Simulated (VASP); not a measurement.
# C: a series in uniaxial stress along [001], part 2 of 2

Strain engineering needs slopes: what does uniaxial stress along [001] do to the lattice and the band edges of C?

VASP 6.6.1, plane waves and PAW; the level of theory is named at each step.

So far. Step 5 (Band edges, r2SCAN with spin-orbit coupling): The run ends at a pressure of 7.94 GPa.

**6. The table**

Runs beyond LDA use the data sets made with LDA; this shifts their levels slightly, and their total energies have another zero (at TB-mBJ, which has no energy functional, they mean nothing).

The other members went through these steps as far as the tables show, with the same cutoff and, step by step, the same mesh; 43 runs are not shown. The session took 1.8 core hours (wall time by ranks) on a shared machine.

| strain along the axis (%) | strain across the axis (%) | stress along the axis, tension positive (GPa) | energy above the unstrained row (meV/atom) | gap on the mesh, LDA (eV) |
| --- | --- | --- | --- | --- |
| -2.000 | 0.267 | -21.604 | 7.867 | 3.606 |
| -1.500 | 0.196 | -16.171 | 4.494 | 3.748 |
| -1.000 | 0.129 | -10.761 | 2.050 | 3.889 |
| -0.500 | 0.064 | -5.380 | 0.555 | 4.028 |
| 0 | 0.004 | -0.027 | 0.000 | 4.165 |
| 0.500 | -0.056 | 5.294 | 0.325 | 4.085 |
| 1.000 | -0.111 | 10.583 | 1.568 | 4.004 |
| 1.500 | -0.163 | 15.836 | 3.711 | 3.924 |
| 2.000 | -0.214 | 21.047 | 6.765 | 3.845 |

Slopes at zero strain, from cubics through all rows: strain ratio -0.120, stress over strain 1068 GPa.

Band edges at TB-mBJ with spin-orbit coupling, counted from the valence-band top at Γ, spin-orbit pairs averaged, with one row partly withheld:

| strain along the axis (%) | gap (eV) | conduction band at Γ (eV) | Δ or X valley along z (eV) | Δ or X valley along x (eV) | L valley along [111] (eV) | L valley along [-111] (eV) | second valence level below the top (eV) | third valence level below the top (eV) |
| --- | --- | --- | --- | --- | --- | --- | --- | --- |
| -2.000 | 4.397 | 6.303 | 4.394 | 4.955 | 9.147 | 9.147 | 0.377 | 0.385 |
| -1.500 | 4.548 | 6.402 | 4.545 | 4.963 | 9.277 | 9.277 | 0.281 | 0.289 |
| -1.000 | 4.697 | 6.501 | 4.695 | 4.970 | 9.405 | 9.405 | 0.186 | 0.194 |
| -0.500 | ? | 6.599 | ? | 4.980 | 9.528 | 9.528 | 0.091 | 0.100 |
| 0 | 4.987 | 6.687 | 4.986 | 4.987 | 9.615 | 9.615 | 0.000 | 0.012 |
| 0.500 | 4.905 | 6.626 | 5.038 | 4.904 | 9.467 | 9.467 | 0.008 | 0.098 |
| 1.000 | 4.823 | 6.561 | 5.088 | 4.822 | 9.287 | 9.287 | 0.008 | 0.192 |
| 1.500 | 4.742 | 6.498 | 5.136 | 4.741 | 9.105 | 9.105 | 0.008 | 0.286 |
| 2.000 | 4.663 | 6.435 | 5.183 | 4.661 | 8.925 | 8.925 | 0.008 | 0.380 |

Band edges at r2SCAN with spin-orbit coupling, counted from the valence-band top at Γ, spin-orbit pairs averaged:

| strain along the axis (%) | gap (eV) | conduction band at Γ (eV) | Δ or X valley along z (eV) | Δ or X valley along x (eV) | L valley along [111] (eV) | L valley along [-111] (eV) | second valence level below the top (eV) | third valence level below the top (eV) |
| --- | --- | --- | --- | --- | --- | --- | --- | --- |
| -2.000 | 3.785 | 5.506 | 3.787 | 4.376 | 8.661 | 8.661 | 0.358 | 0.367 |
| -1.500 | 3.936 | 5.607 | 3.938 | 4.376 | 8.768 | 8.768 | 0.267 | 0.276 |
| -1.000 | 4.086 | 5.708 | 4.087 | 4.377 | 8.844 | 8.844 | 0.177 | 0.186 |
| -0.500 | 4.233 | 5.808 | 4.235 | 4.379 | 8.915 | 8.915 | 0.086 | 0.096 |
| 0 | 4.376 | 5.897 | 4.377 | 4.378 | 8.979 | 8.979 | 0.000 | 0.014 |
| 0.500 | 4.292 | 5.835 | 4.433 | 4.293 | 8.888 | 8.888 | 0.009 | 0.094 |
| 1.000 | 4.207 | 5.771 | 4.487 | 4.208 | 8.757 | 8.757 | 0.009 | 0.184 |
| 1.500 | 4.124 | 5.708 | 4.539 | 4.125 | 8.605 | 8.605 | 0.009 | 0.273 |
| 2.000 | 4.042 | 5.645 | 4.591 | 4.043 | 8.441 | 8.441 | 0.009 | 0.362 |

**7. Working out the slope**

The quantity to fit is the splitting of the Δ or X valleys (z less x) at TB-mBJ with spin-orbit coupling: -0.561, -0.417, -0.275, -0.001, 0.134, 0.266, 0.394, 0.521 eV in the rows shown.

A least-squares parabola through the 8 rows shown, with d the strain along the axis less the strain across it, in %: E = − 0.002786 d² + 0.2413 d + 6.28e-4 (eV), r.m.s. residual 2.9e-4 eV.

For the withheld row, d = -0.5642, the fit gives -0.1364 eV.

**8. Checking the prediction**

The calculation gives -0.1364 eV, so the prediction is right to the last digit shown.

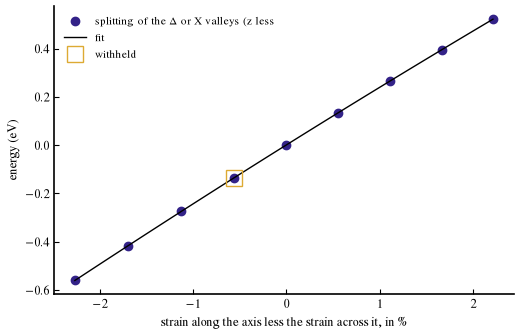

The rows, the fit and the withheld row.

The splitting is Ξu times d, with d as a fraction, so the linear term gives Ξu = 24.1 eV.

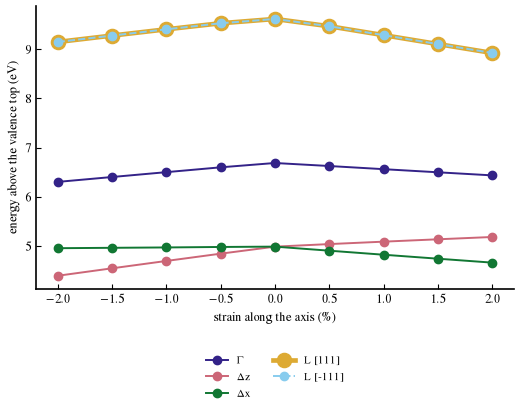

Conduction valleys at TB-mBJ with spin-orbit coupling.

**9. Outcome**

```
Poisson ratio                                               : 0.120
Young's modulus along the axis                              : 1068 GPa
gap of the unstrained cell, TB-mBJ with spin-orbit coupling : 4.99 eV
gap of the unstrained cell, r2SCAN with spin-orbit coupling : 4.38 eV
shear deformation potential Ξu of the Δ or X valleys        : 24.1 eV
error of the predicted row                                  : 0.0 meV
```

What this shows: As a check, the curvature of the energy gives 1057 GPa for the same modulus (energy per volume = E/2 × strain²), 1 % from the slope of the stress. The energy also has a linear term worth 0.68 GPa that the stress column lacks, a mark of the finite basis. At TB-mBJ with spin-orbit coupling the lowest conduction valley is Δ or X throughout, and the gap runs between 4.40 and 4.99 eV. At r2SCAN with spin-orbit coupling the lowest conduction valley is Δ or X throughout, and the gap runs between 3.79 and 4.38 eV. Hole masses are left out throughout, since the top bands are degenerate or cross in many series; of conduction masses, those of the Γ, L and (for Si and Ge under (001) strain) Δ valleys are kept where they change by under an eighth between rows. A measured gap of unstrained C is 5.5 eV (arxiv:1902.02958, band gap, experimental literature value, temperature not given); the static gaps here belong to the lattice relaxed at LDA. TB-mBJ is a potential fitted for gaps; it has no energy functional, so its total energies and forces mean nothing, and its bands tend to come out too narrow. r2SCAN opens gaps somewhat over GGA but leaves them below measured values as a rule. Δ or X levels are the lowest on their line, refined by a parabola unless they lie at X; the gap is read from all points sampled and can differ from the lowest valley by some meV, or by tens of meV where strain moves the valence top off Γ. Temperature, zero-point motion and excitons are left out.

Wall times in the study that this comes from, which may hold more runs than are used here (VASP, C, 2 atoms, cutoff 600 eV), on shared hosts:

| run | level | k-mesh | hardware | runs | wall time |
| --- | --- | --- | --- | --- | --- |
| cell relaxation | LDA | 14×14×14 | 12 MPI ranks of AMD EPYC 7R43 (Zen 3) | 2 | 2 to 3.4 s each |
| relaxation of atoms | LDA | 14×14×14 | 3 MPI ranks of AMD EPYC 7R43 (Zen 3) | 18 | 4.2 to 8.4 s each |
| SCF and bands | TB-mBJ, spin-orbit | 11×11×11 | 3 MPI ranks of AMD EPYC 7R43 (Zen 3) | 9 | 72 to 95 s each |
| SCF and bands | r2SCAN, spin-orbit | 11×11×11 | 3 MPI ranks of AMD EPYC 7R43 (Zen 3) | 9 | 2 to 2.2 min each |

[Lines on the potential files, build, host, timing and source positions are cut from VASP's logs without a mark.]

[Logs are printed without paths, hosts, clocks, repeated set-up lines and the standing remarks that a program may print on its own settings, such as how far it seeks lower states.]

[Hosts, paths, dates, database ids (printed as entryN), source tags and the programs' standing remarks are cut or masked in the printed files.]

[In band tables of VASP the shares of atoms and orbitals are scaled to a sum of 1 inside the atoms' spheres.]
